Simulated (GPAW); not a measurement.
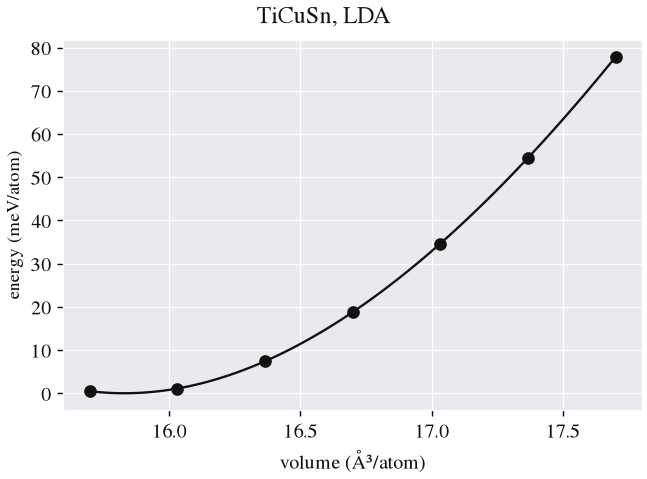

The figure shows the energy against volume for TiCuSn, space group P6_3mc (No. 186).

Starting cell:
```yaml
crystal:
  lattice:
    - [4.38903, 0.00000, 0.00000]
    - [-2.19451, 3.80101, 0.00000]
    - [0.00000, 0.00000, 6.00583]
  atoms:
    - { symbol: Sn, position: [0.33333, 0.66667, 0.24355] }
    - { symbol: Sn, position: [0.66667, 0.33333, 0.74355] }
    - { symbol: Cu, position: [0.33333, 0.66667, 0.77983] }
    - { symbol: Cu, position: [0.66667, 0.33333, 0.27983] }
    - { symbol: Ti, position: [0.00000, 0.00000, 0.99862] }
    - { symbol: Ti, position: [0.00000, 0.00000, 0.49862] }
```

How it was computed, with GPAW 26.7.0: PAW DFT in plane waves, on a grid or in atomic orbitals, no spin polarisation; energies at scaled volumes of the given cell, shape and fractions fixed, counted from the fit's minimum, third-order Birch-Murnaghan fit. Level: LDA.

```tsv
setting	value
k mesh	5×5×3
occupations	Fermi–Dirac
smearing width	0.05 eV
potentials	GPAW PAW data sets (gpaw data 1.2.1)
wave cutoff	600 eV
program settings	basis pw
```

From this curve and the settings, what does the calculation give for the pressure at the same points?

The pressure falls from 0.78 GPa at volume 15.70 Å³/atom to −12.36 GPa at 17.70 Å³/atom, and changes sign near 15.79 Å³/atom.

```
volume (Å³/atom)  pressure (GPa)
           15.70            0.78
           16.03           -2.11
           16.36           -4.68
           16.70           -6.96
           17.03           -8.98
           17.37          -10.77
           17.70          -12.36
```

Caveats: coarse k mesh; shape and atomic fractions are frozen while scaling, which makes layered, chain and framework solids too stiff.

The LDA equation of state behind this (6 atoms in its input) took 8.3 min on one thread of Arm Neoverse V2. The host was shared with other jobs.
